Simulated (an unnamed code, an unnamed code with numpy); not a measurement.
# ZnCdSe2: gap against V/V0, fitted and tested on a withheld row

System: ZnCdSe2, 1 Zn, 1 Cd and 2 Se in the cell, space group R3m. Cell as run: a = 7.216, b = 7.216, c = 7.216 Å, angles 33.3, 33.3, 33.3°, 4 atoms. From the study “ZnCdSe2: band edges against volume”.

Method: DFT PBEsol, scalar-relativistic, plane waves, PAW (unnamed code). Settings shared by all rows: cutoff 420 eV, 12×12×12 k-mesh. A parabola through the 4 points from -2.9 to 4.0 GPa with the conduction minimum at Γ gives a gap of 0.63 eV and a slope of 38 meV/GPa at zero pressure. Semilocal functionals usually give gaps that are too small, and light masses that are too light along with them. Spin–orbit coupling is left out, which can shift and split bands of the heavier elements.

The table, with one value held back:

```
V/V0  gap (eV)
0.85    0.9698
 0.9    0.8534
0.94    0.7611
0.97    0.6938
1.03    0.5658
1.06         ?
```

Q: Fit the rows given and predict the gap at V/V0 = 1.06.

**Law.** While the same band edges bound the gap, it moves smoothly with the deformation; a parabola in u = ln(V/0.97) holds the slope and its change. In symbols, E_g = c0 + c1 u + c2 u², with gap in eV.

**Fit.** Least squares on 5 rows gives c0 = 0.694621, c1 = -2.13161 and c2 = -0.340029.

```
V/V0          u  computed      fit  computed − fit
0.85   -0.13206    0.9698  0.97019        -0.00039
 0.9  -0.074901    0.8534  0.85237         0.00103
0.94  -0.031416    0.7611  0.76125        -0.00015
0.97          0    0.6938  0.69462        -0.00082
1.03   0.060018    0.5658  0.56546         0.00034
```

The slope at u = 0 is -2.13 eV per unit of ln V, the volume deformation potential of the gap.

**Prediction.** At V/V0 = 1.06, u = 0.088728, so the law predicts 0.50281 eV. The computed value is 0.5050 eV, 0.00219 above the prediction (0.4 % of it). The row lies beyond the fitted rows, so this is an extrapolation. The miss is 3.4 times the rms residual of the fit, 0.00064.

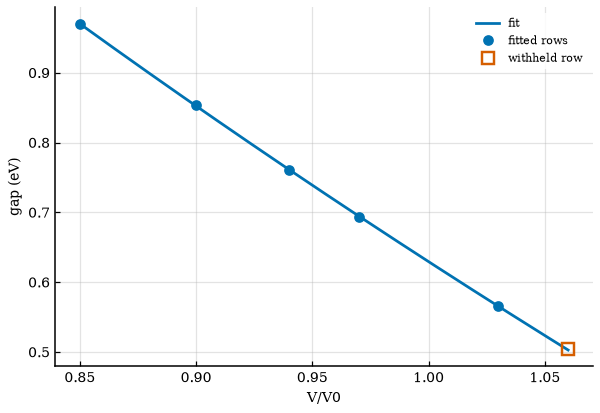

The rows, the fitted law and the withheld row.

Wall times in the study that this comes from, which may hold more runs than are used here (unnamed code, PBEsol, ZnCdSe2, 4 atoms, cutoff 420 eV), all on 4 threads of Intel Xeon Platinum 8559C (Emerald Rapids), shared host:

| run | k-mesh | dense mesh | runs | wall time |
| --- | --- | --- | --- | --- |
| SCF | 6×6×6 | – | 1 | 2.6 s |
| cell relaxation | 12×12×12 | – | 8 | 51 s to 1.7 min each |
| SCF, dense-mesh levels and bands, from a saved state | 12×12×12 | 12×12×12 | 6 | 20 to 22 s each |
| SCF and states at listed k-points, from a saved state | 12×12×12 | – | 6 | 15 to 18 s each |

[Launcher and loader lines and one remark on files are left out of these logs.]

[Logs are printed without paths, hosts, clocks, repeated set-up lines and the standing remarks that a program may print on its own settings, such as how far it seeks lower states.]

[Hosts, paths, dates, database ids (printed as entryN), source tags and the programs' standing remarks are cut or masked in the printed files.]
